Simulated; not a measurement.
**Field-gradient calculation of Cd**

Cd (P6₃/mmc, 2 atoms in the cell), computed with DFT, PBEsol, PAW with the program's default frozen-core files, scalar-relativistic, no spin polarisation.

The structure derives from an entry of the Crystallography Open Database. Its volume is 1.02 times that of the source entry. It belongs to a series of runs on one base structure; here: volume scaled by 1.025, PAW files. Figures and captions count atoms from 1; the log counts them from 0 in places.

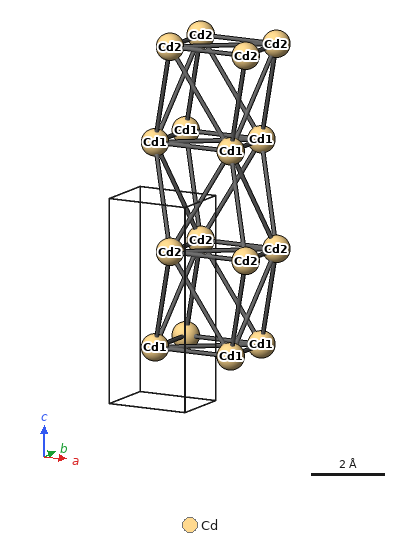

Figure 1. The input geometry (ball-and-stick view of the cell of the calculation, repeated 2 × 2 × 2, seen slightly off an axis; atoms are numbered from 1 in the order of the input). Near neighbours in the crystal (not all of them lie inside the picture): Cd has 12 Cd at 3.00 to 3.32 Å.

Key numbers

```csv
quantity,value
outcome,converged
space group (tolerance 0.01 Å),P6₃/mmc (194)
electrons treated,40
free energy,−16368.0952 eV
Fermi energy,14.076 eV
pressure,−2.64 GPa
field gradient V_zz (10²¹ V/m²),"Cd 7.19, Cd 7.19"
largest force (length of the vector),under 0.001 eV/Å
hardware,"1 thread of Arm Neoverse V2, 24 GiB of memory available, shared host"
wall time,4 s
peak memory,0.38 GiB
```

Warnings of the run: the field gradients leave out spin–orbit coupling.

Input
```yaml
crystal:
  lattice:
    - [3.0034924056, 0.0, 0.0]
    - [-1.5017462028, 2.6011007233, 0.0]
    - [0.0, 0.0, 5.664078965]
  atoms:
    - { symbol: Cd, position: [0.3333333333, 0.6666666667, 0.25] }
    - { symbol: Cd, position: [0.6666666667, 0.3333333333, 0.75] }
kpoints:
  mp_grid: { grid: [14, 14, 7] }
scf:
  occupations: { method: fermi_dirac, width: 0.05 }
hamiltonian:
  xc: pbesol
  pseudopotentials: { kind: paw }
output:
  forces: true
  stress: true
  eigenvalues: true
  efg: { contact_densities: true }
```

Command:
```bash
dft run input.yaml --threads 1 --pin off --max-ram 3072MiB --backend cpu --events-out ev --progress --plain --runs-dir out
```

The program's output
```
Cd: output.efg is read without spin–orbit coupling, which moves field gradients at and beside such atoms by some per cent and up to a factor of two; PAW files take it under magnetization.noncollinear and magnetization.spin_orbit
Engine: dft, aarch64-unknown-linux-gnu
Pseudopotentials: kind: paw
Pseudopotential: Cd, paw, valence charge 20, recommended cutoff 420 eV (normal), Cd.paw
Functional definition: PBEsol
  exchange = pbesol_x
  correlation = pbesol_c
Crystal: 2 atoms, lattice volume = 44.250 Å³
Basis set: ecut = 420 eV, 835 PW (Γ), exchange–correlation on 48×48×80 points (8 copies of the dense FFT grid, shifted against one another)
Bands: 24, of which v1, the nominal top of the filled ones, is band 20 counted from 1 (19 counted from 0)
Symmetry: 24 space group operations
Space group: P63/mmc (ITA 194), of the structure as read, at distance tolerance 3.5e-5 Å
k-points: 96 of 1372
Non-local potential: Cd, projectors of the file, l = 0: 3, l = 1: 2, l = 2: 2, l = 3: 1
PAW form: soft (Blöchl's): semilocal exchange-correlation on the pseudo side does not see the compensation charge
PAW frozen core: Cd, regenerated for the run's functional, and the local potential with it (the file was generated under x = pbe(κ = 0.804, μ = 0.2195149727645171), c = pbe(β = 0.06672455060314922))
PAW one-centre angular grid: Cd, 590 points (default); XC on 64 Gauss nodes
Initial density: superposition of atomic densities (neutral atoms: chi_scale 0, normalization atom), corrected by the library's trained network
Initial wavefunctions: pseudopotential atomic-orbital guess
Functional: x = pbesol(κ = 0.804, μ = 0.12345679012345678), c = pbesol(β = 0.046)
SCF iter   1: F=—  HF=-16368.099264 eV  |F-HF|=—  |Δ(HF+E_count)|=         —  Δρ=5.78e-3  dr2=1.30e-2  ethr=1.77e-3  ⟨swp⟩=5.9  Hψ=9002  notcnv=0
preconditioner: auto → Kerker (q_TF=auto, 2.683 Å⁻¹)  [metal: Δε(μ)=0.054 eV  Ē_g=12.971 eV  σ=0.050 eV  W_gap=0.26  n_scr=22 (ndim 8)  ℏωp=27.3 eV  f_vac=0.000  D(μ)=0.79/eV (n_scr^D=2)]
SCF iter   2: F=—  HF=-16368.095759 eV  |F-HF|=—  |Δ(HF+E_count)|=   3.51e-3  Δρ=1.74e-3  dr2=1.53e-3  ethr=3.26e-5  ⟨swp⟩=2.4  Hψ=4505  notcnv=0
SCF iter   3: F=—  HF=-16368.095248 eV  |F-HF|=—  |Δ(HF+E_count)|=   5.11e-4  Δρ=6.25e-4  dr2=1.58e-4  ethr=3.83e-6  ⟨swp⟩=2.0  Hψ=3165  notcnv=0
SCF iter   4: F=—  HF=-16368.095203 eV  |F-HF|=—  |Δ(HF+E_count)|=   4.49e-5  Δρ=1.32e-4  dr2=6.32e-6  ethr=3.96e-7  ⟨swp⟩=2.2  Hψ=3447  notcnv=0
SCF iter   5: F=—  HF=-16368.095211 eV  |F-HF|=—  |Δ(HF+E_count)|=   7.59e-6  Δρ=2.85e-5  dr2=3.88e-7  ethr=1.58e-8  ⟨swp⟩=2.1  Hψ=4175  notcnv=0
SCF iter   6: F=-16368.095211 eV  HF=-16368.095211 eV  |F-HF|=1.66e-9  |Δ(HF+E_count)|=   3.33e-8  Δρ=4.36e-6  dr2=9.30e-9  ethr=2.50e-10  ⟨swp⟩=4.9  Hψ=8954  notcnv=0
SCF 1 converged in 6 iterations: F = -16368.095211 eV  dr2 = 9.30e-9
  greatest PAW one-centre occupation: 1.000 electrons in one spin orbital (limit 2), on the Cd atom at site 1 (counted from 0), in its partial waves of l = 0
```

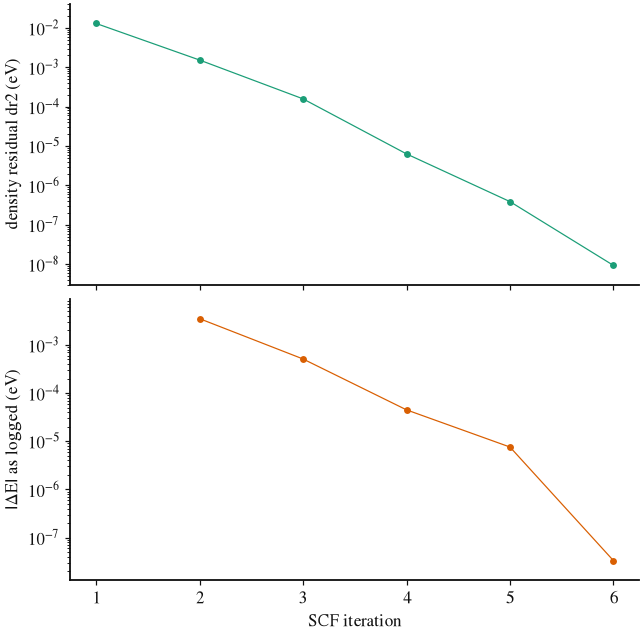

Figure 2. Convergence of the self-consistent field: density residual dr2 and size of the energy change against the SCF iteration. The residual falls at every step.

```
SCF converged after 6 iterations
Free energy (F): -16368.095211 eV
Harris-Foulkes:  -16368.095211 eV  (|F-HF|=1.66e-9)
Internal energy: -16368.088955 eV  (E = F + TS)
E sigma→0 (E₀):  -16368.092083 eV
Entropy (-TS):   -0.006256 eV (-3.128 meV/atom)
Fermi energy:    14.076087 eV
--- Per-component energies (eV) ---
  E_band       = -809.248390
  E_kinetic    = 1009.064307
  E_local      = -5961.178192  (includes V_loc(G=0)·N_el)
  E_nonlocal   = 70.455560
  E_hartree    = 2795.345942
  E_xc         = -351.348276
  E_vxc        = -442.658014  (∫ρ·V_xc dr)
  E_paw        = -8025.293551  (= ΣΔE_a)
  E_vpaw       = -1075.620792  (= ΣTr[D̂ρ^β])
  E_aug_tail   = 0.000025  (compensation charges beyond the density's cutoff)
  E_ewald      = -5905.818690
  E_core_change = 0.683919  (= ΣΔE_core)
  E_smearing   = -0.006256  (= −TS)
  E_closure    = 0.000000  (closes the sum)
  Σ components = -16368.095211   (vs F -16368.095211, Δ=0.00e0)
--- Forces (eV/Å), atoms counted from 1 ---
  atom   1  Cd    -0.00000000    -0.00000000     0.00000000
  atom   2  Cd    -0.00000000     0.00000000     0.00000000
  max |Σ_I F_I| component: 3.70e-17 eV/Å
--- Stress (GPa, compression-positive) ---
       -2.751666       0.000000       0.000000
        0.000000      -2.751666       0.000000
        0.000000       0.000000      -2.431498
  P = ⅓ Tr σ = -2.6449 GPa (-26.449 kbar)
--- PAW observables at the nuclei: V_zz in 10²¹ V/m², potentials from the cell's mean, atoms counted from 1 ---
  atom   1  Cd V_zz =    +7.191993   η = 0.0000   by run symmetry: allowed
            electrostatic potential = -7709.669765 V   contact ρ = 1034417.942486 e/Å³
  atom   2  Cd V_zz =    +7.191993   η = 0.0000   by run symmetry: allowed
            electrostatic potential = -7709.669765 V   contact ρ = 1034417.942486 e/Å³
--- Band table (eV; the first three rows and the last of 96) ---
  k-point 0: bands = ["-88.8426", "-88.8416", "-49.9325", "-49.9152", "-49.8966", "-49.8966", "-49.8947", "-49.8947", "4.3309", "4.5863", "4.9367", "4.9367", "4.9854", "4.9854", "5.3412", "5.4391", "5.4391", "5.6806", "5.6806", "11.0125", "11.1043", "24.2427", "27.7126", "28.4620"]
  k-point 1: bands = ["-88.8425", "-88.8417", "-49.9316", "-49.9161", "-49.8965", "-49.8965", "-49.8948", "-49.8948", "4.3434", "4.5734", "4.9356", "4.9356", "4.9803", "4.9803", "5.4546", "5.4546", "5.4616", "5.6714", "5.6714", "9.5767", "12.7358", "23.0878", "27.7234", "28.5404"]
  k-point 2: bands = ["-88.8424", "-88.8418", "-49.9292", "-49.9185", "-49.8962", "-49.8962", "-49.8951", "-49.8951", "4.3783", "4.5376", "4.9353", "4.9353", "4.9673", "4.9673", "5.4954", "5.4954", "5.6443", "5.6443", "5.8218", "8.3039", "14.5930", "20.9790", "27.7602", "28.4275"]
  k-point 95: bands = ["-88.8381", "-88.8381", "-49.9332", "-49.9328", "-49.9263", "-49.9258", "-49.9171", "-49.9168", "4.7469", "4.7699", "4.9007", "4.9239", "5.0660", "5.1473", "5.3140", "5.3146", "5.6504", "5.6729", "14.3867", "14.5799", "15.2471", "15.4684", "16.3977", "17.1216"]
```
